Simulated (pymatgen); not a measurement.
# EuBi₂IO₄ seen with X-rays and with neutrons

EuBi₂IO₄, tetragonal, space group P4/mmm (No. 123), with a = 3.932 Å and c = 9.582 Å. The two patterns below are simulations from the same structure, for X-rays of 0.4592 Å and neutrons of 2.41 Å (without magnetic scattering). The axis d doesn’t depend on the wavelength, so lines of the same planes stand at the same place.

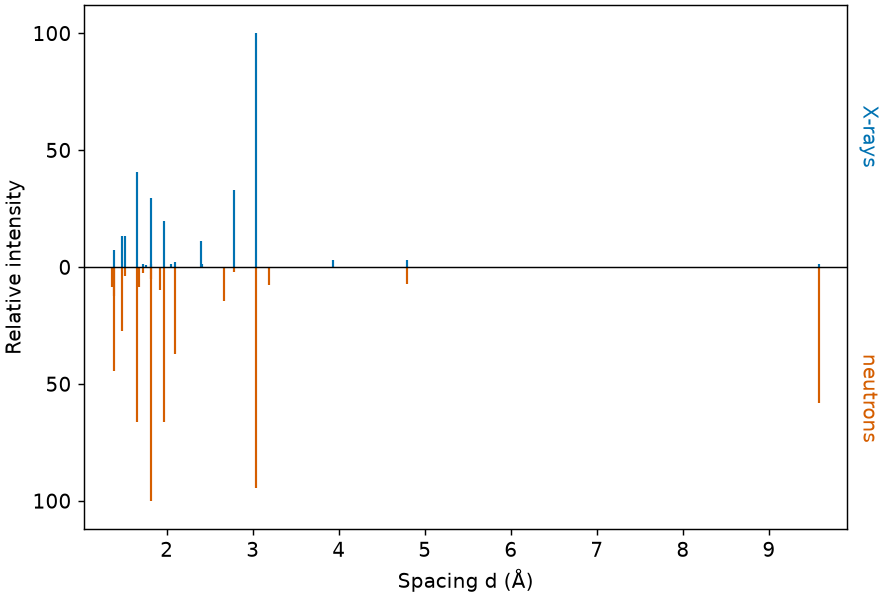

In the range that both cover, (102) (d = 3.039 Å) is the strongest line with X-rays and (114) (d = 1.815 Å) with neutrons. (114) goes from 29 % with X-rays to 100 % with neutrons. (110) goes from 33 % with X-rays to 2 % with neutrons. X-rays scatter from electrons, so Bi with 83 of them outweighs O with 8, and the atoms' scattering falls off towards small d. Neutrons scatter from nuclei, without such a fall-off, and with scattering lengths that have nothing to do with the number of electrons: 8.5 fm for Bi, 7.2 fm for Eu, 5.3 fm for I and 5.8 fm for O. The X-ray pattern was computed with the atoms at rest, the neutron pattern with B factors of 0.8 to 1.6 Å². Both patterns are scaled to their strongest line in the range shown; lines under about 2 % are missing.

Wall times of the underlying runs (pymatgen, EuBi2IO4), all on 1 thread of Arm Neoverse V2, shared host:

| run | wall time |
| --- | --- |
| X-ray powder pattern | 1.3 s |
| neutron powder pattern | 1.4 s |
